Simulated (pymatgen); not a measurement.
# Mn₂Ga₂S₅: X-ray powder diffraction

Mn₂Ga₂S₅ in the trigonal space group P3̄m1; a = 3.728 Å and c = 15.333 Å (computed by DFT). This is a computed pattern, not a measured one: kinematic X-ray intensities for X-rays of 0.7293 Å from 0° to 30°, with the atoms at rest and neutral spherical atoms. Lines under 1 % of the strongest are left out.

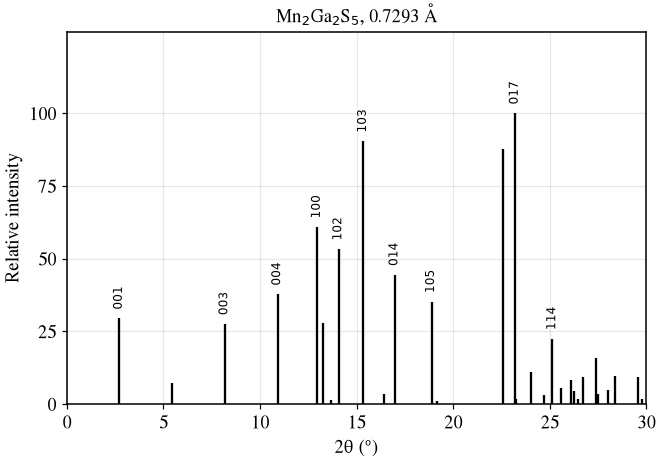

The strongest line is (017) at 2θ = 23.21°, which by Bragg's law belongs to a spacing of 1.813 Å. The next strongest, (103) at 15.36°, reaches 90 % of it. Towards low angles the pattern ends with (001) at 2.73°, from planes 15.334 Å apart. The lines (001), (002), (003) and (004) are orders of reflection by the same planes, stacked along the long c axis.

The nine strongest lines:

| 2θ (°) | d (Å) | hkl | planes | relative intensity |
| --- | --- | --- | --- | --- |
| 2.73 | 15.334 | 001 | 2 | 29 |
| 10.92 | 3.833 | 004 | 2 | 38 |
| 12.97 | 3.228 | 100 | 6 | 61 |
| 14.08 | 2.975 | 102 | 12 | 53 |
| 15.36 | 2.730 | 103 | 12 | 90 |
| 16.98 | 2.469 | 014 | 12 | 44 |
| 18.88 | 2.224 | 105 | 12 | 35 |
| 22.56 | 1.864 | 110 | 6 | 88 |
| 23.21 | 1.813 | 017 | 12 | 100 |

Measured cost: 1.2 s on 1 thread of Arm Neoverse V2, shared host (pymatgen, X-ray powder pattern, Mn2Ga2S5).
